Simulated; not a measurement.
## BeTe: B_T against temperature, fitted and tested on a withheld row

The database entry behind the starting cell differs from later determinations by our own check (an axis about 1.5 % short against later determinations), so it need not match the best structure at ambient conditions.

System: BeTe, 1 Be and 1 Te in the cell, space group F-43m. Cell as run: a = 4.042, b = 4.042, c = 4.042 Å, angles 60.0, 60.0, 60.0°, 2 atoms. From the study “Quasi-harmonic thermodynamics of BeTe (F-43m)”.

Method: DFT RPBE, scalar-relativistic, plane waves, PAW. Settings shared by all rows: cutoff 487.2 eV, 8×8×8 k-mesh, fixed occupations, 2×2×2 q-mesh. The program's warnings: phonon interpolation lacks quadrupole term and thermal expansion settings.

Quasi-harmonic; a, b, c are the run's own cell vectors.

The table, with one value held back:

```
temperature (K)  B_T (GPa)
              0      51.51
             50      51.48
            100      51.36
            150      51.14
            200      50.84
            250      50.51
         298.15      50.17
            300      50.15
            350      49.78
            400      49.40
            450          ?
            500      48.63
            550      48.24
            600      47.84
            650      47.45
            700      47.04
            750      46.64
            800      46.23
```

**Question.** Fit the rows given and predict the B_T at temperature = 450 K.

**Law.** Once most modes are excited, both the growth of the volume and the vibrations' own part of the curvature go almost in proportion to T, so B_T is close to a straight line. Only rows from 300 K up are used. In symbols, B_T = c0 + c1 τ, τ = T/100 K, with B_T in GPa.

**Fit.** Least squares on 10 rows: the means are 5.6 for τ and 48.14 for the value; the sums about the means are Sxx = 26.4 and Sxy = -20.705. So c1 = Sxy/Sxx = -0.78428 and c0 = 48.14 − c1 × 5.6 = 52.532.

```
temperature (K)    τ  computed     fit  computed − fit
            300    3     50.15  50.179          -0.029
            350  3.5     49.78  49.787          -0.007
            400    4     49.40  49.395           0.005
            500    5     48.63  48.611           0.019
            550  5.5     48.24  48.218           0.022
            600    6     47.84  47.826           0.014
            650  6.5     47.45  47.434           0.016
            700    7     47.04  47.042          -0.002
            750  7.5     46.64  46.650          -0.010
            800    8     46.23  46.258          -0.028
```

The modulus falls by 0.784 GPa for each 100 K, 1.6 % of its value at 300 K.

**Prediction.** At temperature = 450 K, τ = 4.5, so the law predicts 49.003 GPa. The computed value is 49.02 GPa, 0.017 above the prediction (under 0.1 % of it). The row lies between fitted rows, so this is an interpolation. The miss is about equal to the rms residual of the fit, 0.018.

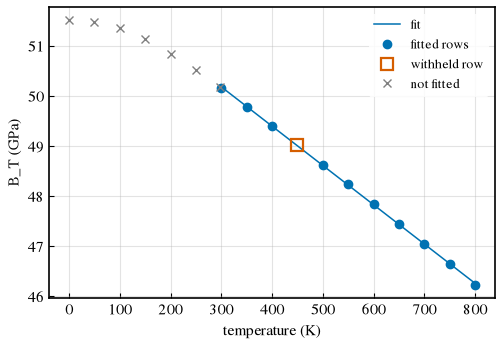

The rows, the fitted law and the withheld row.

Measured cost: 2.7 min on 2 threads of Arm Neoverse V2, shared host (DFPT phonons and thermal expansion, RPBE, BeTe, 2 atoms, k-mesh 8×8×8, cutoff 487.2 eV, q-mesh 2×2×2).

[Logs are printed without paths, hosts, clocks, repeated set-up lines and the standing remarks that a program may print on its own settings, such as how far it seeks lower states.]

[Hosts, paths, dates, database ids (printed as entryN), source tags and the programs' standing remarks are cut or masked in the printed files.]

[A step with changed settings may run another functional than the one named; its input shows which.]

[Pressures of single members of a volume series are the stress at the run's cutoff; with an incomplete basis they can lie off −dE/dV of the same runs, and they are not shown converged.]
